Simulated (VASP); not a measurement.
# In₂Bi: projected density of states

In₂Bi, hexagonal, space group P6₃/mmc (No. 194); a = 5.303 Å and c = 6.640 Å. An LDA calculation by VASP (7 × 7 × 5 k-points). The curves are smoothed (Gaussian, σ = 0.1 eV). Projections count the spheres around the atoms, so they don't add up to the total; percentages are shares of the projected part. Zero is the Fermi level.

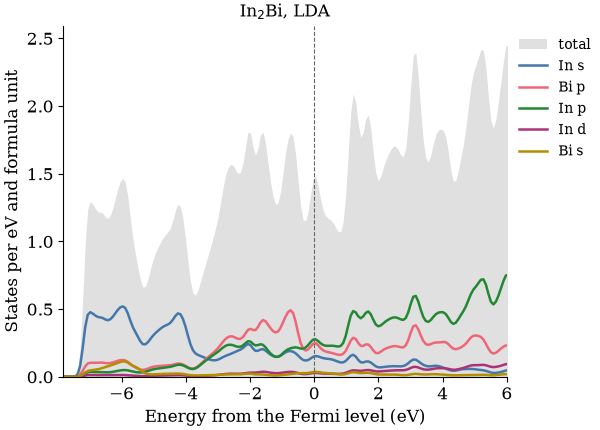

At the Fermi level lie 1.5 states per eV and formula unit, a mix of In p (38 %), Bi p (33 %) and In s (21 %). That is read off the smoothed curve; the run's unsmoothed value, 1.9, hangs more on the mesh. From the Fermi level filled states run without a break down to −7.2 eV; the lowest 1 eV of this range is mainly In s (68 %) with Bi p (16 %).

Spin–orbit coupling is left out. It splits the 6p states of Bi by over 1 eV, so the real states there look different. The cell's volume is 5 % below the measured one.

Measured cost: 16 s on 4 MPI ranks of AMD EPYC 9R45 (Zen 5), shared host (VASP, SCF and DOS, LDA, In2Bi, 6 atoms, k-mesh 7×7×5, cutoff 400 eV).
